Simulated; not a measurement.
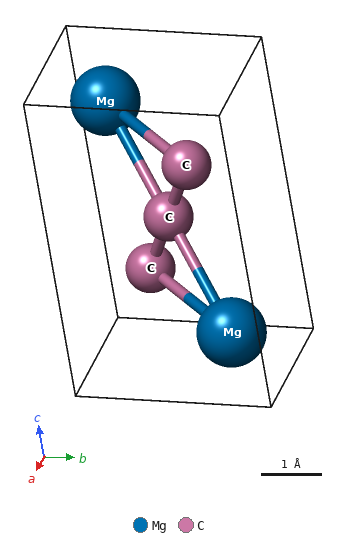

The structure (ball-and-stick view of the cell of the calculation, seen at an oblique angle). An atom can appear more than once, as a periodic image.

Single-point calculation of Mg$_{2}$C$_{3}$

System: Mg$_{2}$C$_{3}$ (5 atoms in the cell).
Method: DFT, PBE, plane waves, norm-conserving potentials, no spin polarisation.

The structure derives from an entry of the Crystallography Open Database. Figures and captions count atoms from 1; the log counts them from 0 in places.

Output:
```
Warning: basis.ecutwfc = 420 eV is below the records' recommended 1142.878222 eV, and the density's cutoff is lower with it unless basis.ecutrho_ratio is high enough to keep the records' density cutoff: compare with a run at a higher cutoff
Warning: basis.ecutrho_ratio = 4 (ecutrho = 1680 eV) is below the records' recommended 4571.512889 eV
Engine: dft, aarch64-unknown-linux-gnu
Pseudopotentials: kind: nc
Pseudopotential: Mg, nc, valence charge 10, recommended cutoff 1142.878222 eV (normal), Mg.nc.paw (PseudoDojo's, or run here from an input of PseudoDojo's; its table is named by hamiltonian.pseudopotentials.accuracy)
Pseudopotential: C, nc, valence charge 4, recommended cutoff 1115.666836 eV (normal), C.nc.paw (PseudoDojo's, or run here from an input of PseudoDojo's; its table is named by hamiltonian.pseudopotentials.accuracy)
Functional definition: PBE
  parameter kappa = 0.804
  parameter beta = 0.06672455060314922
  exchange = pbe_x(kappa = kappa, mu = beta*pi^2/3)
  correlation = pbe_c(beta = beta)
Crystal: 5 atoms, lattice volume = 54.871 Å³
Basis set: ecut = 420 eV, 1079 PW (Γ), exchange–correlation on 48×48×72 points (8 copies of the dense FFT grid, shifted against one another)
Bands: 21, of which v1, the nominal top of the filled ones, is band 16 counted from 1 (15 counted from 0)
Symmetry: 4 space group operations
Space group: C2/m (ITA 12), of the structure as read, at distance tolerance 3.8e-5 Å
k-points: 114 of 384
Non-local potential: Mg, projectors of the file, l = 0: 2, l = 1: 2
Non-local potential: C, projectors of the file, l = 0: 2, l = 1: 2
Initial density: superposition of atomic densities (chi_scale 0.1, normalization cell, long waves kept (reshape's long-wave potential 0.07 eV rms))
Initial wavefunctions: pseudopotential atomic-orbital guess
Functional: x = pbe(κ = 0.804, μ = 0.2195149727645171), c = pbe(β = 0.06672455060314922)
SCF iter   1: F=—  HF=-3629.231821 eV  |F-HF|=—  |Δ(HF+E_count)|=         —  Δρ=4.29e-1  dr2=2.20e1  ethr=3.10e-3  ⟨swp⟩=6.1  Hψ=13236  notcnv=0
preconditioner: auto → none  [insulator: Δε(μ)=2.596 eV  Ē_g=12.287 eV  σ=0.050 eV  W_gap=1.00  n_scr=14 (ndim 8)  ℏωp=20.1 eV  f_vac=0.000  D(μ)=0.00/eV (n_scr^D=0)  ε∞_Penn≈3.7]
SCF iter   2: F=—  HF=-3621.226898 eV  |F-HF|=—  |Δ(HF+E_count)|=    8.00e0  Δρ=1.73e-1  dr2=2.72e0  ethr=3.10e-3  ⟨swp⟩=3.8  Hψ=6417  notcnv=0  defer=114
SCF iter   3: F=—  HF=-3620.665967 eV  |F-HF|=—  |Δ(HF+E_count)|=   5.61e-1  Δρ=5.52e-2  dr2=7.60e-1  ethr=3.10e-3  ⟨swp⟩=3.1  Hψ=5490  notcnv=0
automatic band count: iteration 3 solves 20 bands in place of 21: the levels show a gap, and the empty bands left out lie too high to hold charge; the band table lists the bands solved (type scf.n_extra_bands for more)
SCF iter   4: F=—  HF=-3620.509824 eV  |F-HF|=—  |Δ(HF+E_count)|=   1.56e-1  Δρ=1.77e-2  dr2=7.37e-2  ethr=2.37e-3  ⟨swp⟩=2.9  Hψ=4256  notcnv=0
SCF iter   5: F=—  HF=-3620.497372 eV  |F-HF|=—  |Δ(HF+E_count)|=   1.25e-2  Δρ=6.86e-3  dr2=3.55e-3  ethr=2.30e-4  ⟨swp⟩=2.8  Hψ=4135  notcnv=0
SCF iter   6: F=—  HF=-3620.497870 eV  |F-HF|=—  |Δ(HF+E_count)|=   4.98e-4  Δρ=8.96e-4  dr2=8.39e-5  ethr=1.11e-5  ⟨swp⟩=2.2  Hψ=3460  notcnv=0
SCF iter   7: F=—  HF=-3620.497363 eV  |F-HF|=—  |Δ(HF+E_count)|=   5.07e-4  Δρ=1.18e-4  dr2=1.82e-6  ethr=2.62e-7  ⟨swp⟩=2.0  Hψ=3854  notcnv=0
SCF iter   8: F=-3620.497364 eV  HF=-3620.497364 eV  |F-HF|=2.42e-8  |Δ(HF+E_count)|=   4.94e-7  Δρ=1.45e-5  dr2=3.31e-8  ethr=3.13e-10  ⟨swp⟩=4.7  Hψ=11128  notcnv=0
SCF 1 converged in 8 iterations: F = -3620.497364 eV  dr2 = 3.31e-8
```

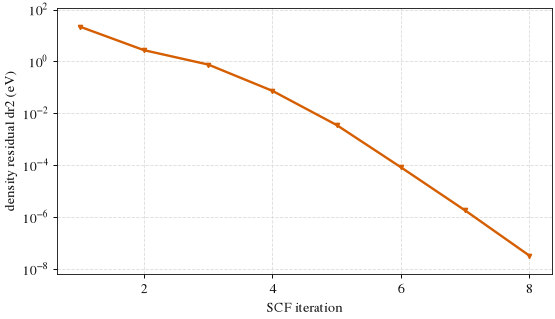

Convergence of the self-consistent field: density residual dr2 against the SCF iteration. The residual falls at every step.

```
SCF converged after 8 iterations
Free energy (F): -3620.497364 eV
Harris-Foulkes:  -3620.497364 eV  (|F-HF|=2.42e-8)
Internal energy: -3620.497364 eV  (E = F + TS)
E sigma→0 (E₀):  -3620.497364 eV
Fermi energy:    9.334727 eV
--- Per-component energies (eV) ---
  E_band       = -674.970801
  E_kinetic    = 1942.142051
  E_local      = -3102.344768  (includes V_loc(G=0)·N_el)
  E_nonlocal   = -801.422751
  E_hartree    = 1003.839115
  E_xc         = -581.711995
  E_vxc        = -721.024370  (∫ρ·V_xc dr)
  E_ewald      = -2080.999016
  E_smearing   = -0.000000  (= −TS)
  E_closure    = 0.000000  (closes the sum)
  Σ components = -3620.497364   (vs F -3620.497364, Δ=0.00e0)
--- Forces (eV/Å), atoms counted from 1 ---
  atom   1  Mg     0.22115145    -0.00000000    -0.02332306
  atom   2  Mg    -0.22115145     0.00000000     0.02332306
  atom   3  C     -0.43861314     0.00000000    -0.49662111
  atom   4  C      0.43861314    -0.00000000     0.49662111
  atom   5  C     -0.00000000     0.00000000     0.00000000
  max |Σ_I F_I| component: 6.31e-30 eV/Å
--- Stress (GPa, compression-positive) ---
        2.834286       0.000000       0.616788
        0.000000      -0.413039      -0.000000
        0.616788      -0.000000       1.046289
  P = ⅓ Tr σ = 1.1558 GPa (11.558 kbar)
```

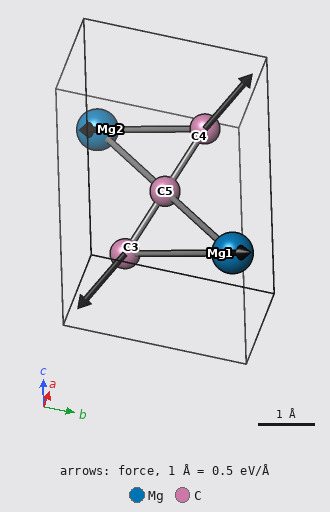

Forces on the atoms as black arrows (ball-and-stick view of the cell of the calculation, seen at an oblique angle; atoms are numbered from 1 in the order of the input). The largest act on C3, C4 (0.66 eV/Å); Mg1, Mg2 (0.22 eV/Å). The geometry is not a stationary point of this energy.

The run was set up as follows.

The input:
```yaml
crystal:
  lattice:
    - [2.406320129422, -2.34261073583, -0.005684978680701]
    - [2.406320129422, 2.34261073583, -0.005684978680701]
    - [-1.233781964418, -1.218664200181e-17, 4.869936768702]
  atoms:
    - { symbol: Mg, position: [0.8094807406635, 0.8094807406635, 0.1980806852937] }
    - { symbol: Mg, position: [0.1905192593365, 0.1905192593365, 0.8019193147063] }
    - { symbol: C, position: [0.3021865303936, 0.3021865303936, 0.2622175116532] }
    - { symbol: C, position: [0.6978134696064, 0.6978134696064, 0.7377824883468] }
    - { symbol: C, position: [0.5, 0.5, 0.5] }
basis:
  ecutwfc: 420
  ecutrho_ratio: 4
kpoints:
  mp_grid: { grid: [8, 8, 6] }
hamiltonian:
  xc: pbe
  pseudopotentials: { kind: nc, accuracy: standard }
scf:
  occupations: { method: gaussian, width: 0.05 }
output:
  forces: true
  stress: true
```

Launch command:
```bash
dft run input.yaml --threads 4 --pin off --max-ram 8192MiB --backend cpu --events-out ev --progress --plain --runs-dir out
```

Results in brief:

```json
{"quantity": "outcome", "value": "converged"}
{"quantity": "space group (tolerance 0.01 Å)", "value": "C2/m (12)"}
{"quantity": "electrons treated", "value": "32"}
{"quantity": "free energy", "value": "−3620.4974 eV"}
{"quantity": "Fermi energy", "value": "9.335 eV"}
{"quantity": "pressure", "value": "1.16 GPa"}
{"quantity": "largest force (length of the vector)", "value": "0.663 eV/Å"}
{"quantity": "hardware", "value": "4 threads of Arm Neoverse V1, 24 GiB of memory available, shared host"}
{"quantity": "wall time", "value": "1.9 s (CPU time 7 s)"}
{"quantity": "peak memory", "value": "0.33 GiB"}
```

Notes:

Settings chosen away from the usual ones: hamiltonian.pseudopotentials = {"kind": "nc", "accuracy": "standard"}. Warnings of the run: the cutoff is below the recommended one.
